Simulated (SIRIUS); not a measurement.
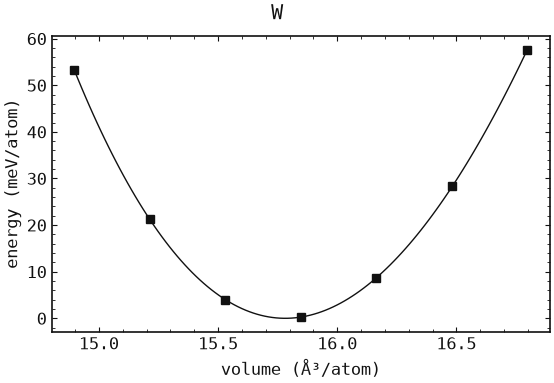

The plot gives the computed energy against volume for W, space group Im-3m (No. 229).

Cell as given: a = 2.741 Å, b = 2.741 Å, c = 2.741 Å, α = 109.47°, β = 109.47°, γ = 109.47°; 1 atom.

Computed with SIRIUS 7.12.0: all-electron LAPW DFT, no spin polarisation; energies at scaled volumes of the given cell, shape and fractions fixed, counted from the fit's minimum, third-order Birch-Murnaghan fit. Level: WC.

k mesh 12×12×12; occupations Fermi–Dirac; smearing width 0.05 eV; potentials all electron FP LAPW; program settings basis apw+lo standard, gk cutoff 3.69 1/bohr, pw cutoff 20 1/bohr.

Question: What equilibrium volume and bulk modulus follow from the curve?

Answer: A third-order Birch–Murnaghan fit gives V0 = 15.78 Å³/atom, B0 = 313 GPa and B′ = 3.9.

Run time: the WC equation of state behind this took 5 min of wall time on one thread of Arm Neoverse V1. The host was shared with other jobs, which can slow a run.
